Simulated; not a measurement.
Single-point calculation of CH$_{4}$GeO$_{2}$S

System: CH$_{4}$GeO$_{2}$S, multiplicity 7, SMILES [OH][Ge]1([SH])[CH2][O]1.
Method: UKS RPBE-d3bjatm/def2-SVPD.

Some settings of this run were made unusual or wrong on purpose. The geometry was changed on purpose from one at this level: PBE0-D4/def2-TZVP.

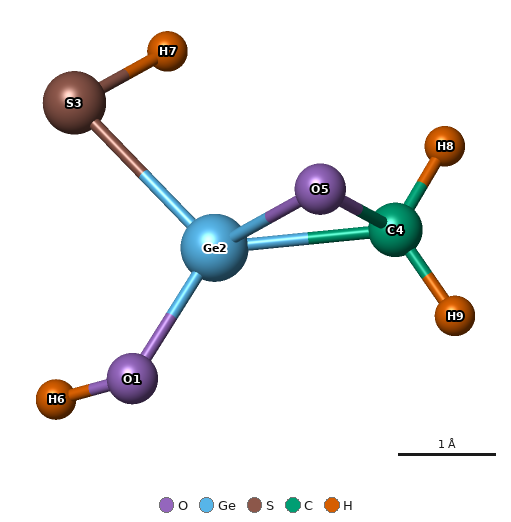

*The structure (ball-and-stick view, seen at a tilt; atoms are numbered from 1 in the order of the input). Sticks mark near contacts.*

Bond lengths as drawn: C–Ge 1.88 Å, C–H 1.09 to 1.12 Å, C–O 1.52 Å, Ge–O 1.67 to 1.82 Å, Ge–S 2.24 Å, H–O 0.96 Å and H–S 1.34 Å.

### Input file
```yaml
crystal:
  periodic: [false, false, false]
  atoms:
    - {symbol: O, position_ang: [-0.899244, 1.019834, 1.549873]}
    - {symbol: Ge, position_ang: [-0.035036, 0.137983, 0.431105]}
    - {symbol: S, position_ang: [1.924378, -0.455268, 1.350662]}
    - {symbol: C, position_ang: [-0.593760, -0.219250, -1.330024]}
    - {symbol: O, position_ang: [-1.018558, -1.218588, -0.269078]}
    - {symbol: H, position_ang: [-0.396424, 1.555468, 2.167270]}
    - {symbol: H, position_ang: [2.495574, -0.512054, 0.138768]}
    - {symbol: H, position_ang: [0.110536, -0.668388, -2.073038]}
    - {symbol: H, position_ang: [-1.410538, 0.364822, -1.756036]}
basis:
  gaussian: {orbitals: def2-SVPD}
magnetization: {spin_polarized: true, initial_magnetization: 6}
hamiltonian: {xc: {name: RPBE}, dispersion: d3bjatm}
```

Machine: 4 threads of Arm Neoverse V1, 23 GiB of memory available, shared host.

Run as:
```bash
dft run in.yaml --threads 4 --pin off --events-out ev --progress --plain --max-ram 10444MiB
```

### The program's output
```
Functional definition: RPBE
  name "RPBE"
  cite "Hammer, Hansen & Nørskov, Phys. Rev. B 59, 7413 (1999) doi:10.1103/PhysRevB.59.7413"
  cite "Perdew, Burke & Ernzerhof, Phys. Rev. Lett. 77, 3865 (1996) doi:10.1103/PhysRevLett.77.3865"
  parameter kappa = 0.804
  parameter beta = 0.06672455060314922
  exchange = rpbe_x(kappa = kappa, mu = beta*pi^2/3)
  correlation = pbe_c(beta = beta)
1474 factors; their error is unknown
mean field evaluation 1: about -72495.5862 eV, gradient 6.4e1 eV
mean field evaluation 2: about -72037.1051 eV, gradient 2.5e2 eV
mean field evaluation 4: about -72485.5278 eV, gradient 6.8e1 eV
mean field evaluation 8: about -72515.9974 eV, gradient 8.4e0 eV
mean field evaluation 16: about -72516.3799 eV, gradient 1.3e-1 eV
mean field evaluation 32: about -72515.2042 eV, gradient 1.2e1 eV
mean field evaluation 64: about -72516.3531 eV, gradient 1.9e0 eV
mean field evaluation 96: about -72515.5999 eV, gradient 2.5e0 eV
mean field -72516.38002267 eV, -2664.9278124653 hartree, gradient 1.7e-5 eV, S^2 12.008209; 8 other end points of the search recorded, 0 dependent functions left out
reference -72516.38007916 eV, -2664.9278145412 hartree; 40, 34 occupied and 123, 129 virtual orbitals, 1474 factors
Total energy: -72517.68767397 eV, -2664.9758677642 hartree
```

### Outcome

```json
{"quantity": "outcome", "value": "converged"}
{"quantity": "total energy", "value": "−72517.6877 eV"}
{"quantity": "mean-field energy", "value": "−72516.3801 eV"}
{"quantity": "dispersion energy", "value": "−1.3076 eV"}
{"quantity": "⟨S²⟩", "value": "12.008"}
{"quantity": "SCF solution under orbital rotations", "value": "stable"}
{"quantity": "wall time", "value": "14 s (CPU time 50 s)"}
{"quantity": "peak memory", "value": "0.39 GiB"}
```

### What went wrong

This input holds a deliberate fault: spin. The run converged all the same; its numbers are those of the faulty input and shouldn't be used.
